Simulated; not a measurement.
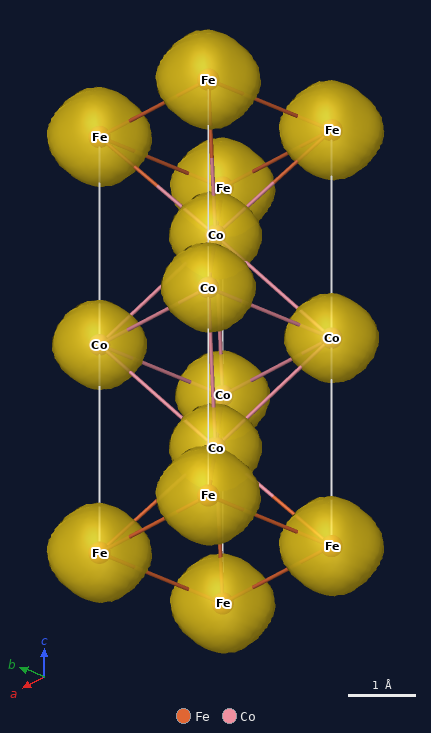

*FeCo3. Isosurface of the magnetisation density (up minus down) at +0.3 e/Å³ (yellow), seen at an oblique angle. Sticks mark near contacts.*

Space group P4/mmm; a point of a scan over the structure, not its minimum; a structure from a database of computed crystals, not necessarily the ambient phase; changed on purpose from its base cell (shift of Co2 along [0 0 1], its symmetry partners moved alike: +0.083 A in the relaxed cell; volume per atom at fixed shape 10.6149); not relaxed (largest force 0.8 eV/Å); the SCF solution may not be the lowest one; PAW files of the earlier set (soft_1); spin-polarised.

Theory: DFT PBEsol, scalar-relativistic, plane waves, PAW.

In a PAW calculation such maps are meaningful between the atoms, not at the nuclei.

```
Fe Co
1.0
     2.45867    0.00000    0.00000
     0.00000    2.45867    0.00000
     0.00000    0.00000    7.02384
Fe Co
1 3
Direct
  0.00000 0.00000 0.00000
  0.50000 0.50000 0.75524
  0.00000 0.00000 0.50000
  0.50000 0.50000 0.24476
```

Q: Where is the spin, and how is it ordered?

A: The spin density sits on Fe: +2.3 μB; Co: +1.8 μB and +1.6 μB (×2) in one cell of 4 atoms: parallel moments (a ferromagnetic arrangement) in this solution. The cell of the calculation (4 atoms) carries 7.1 μB of net spin moment.

Run time: a run of the PBEsol single point behind this (4 atoms in its input) took 49 s (wall time) on 4 threads of Arm Neoverse V1, with a peak memory of 1.2 GiB. Launch command: `dft run input.yaml --threads 4 --pin off --max-ram 8192MiB --backend cpu --events-out ev --progress --plain --runs-dir out`. The host was shared, so the time is rough. The program was a development build.
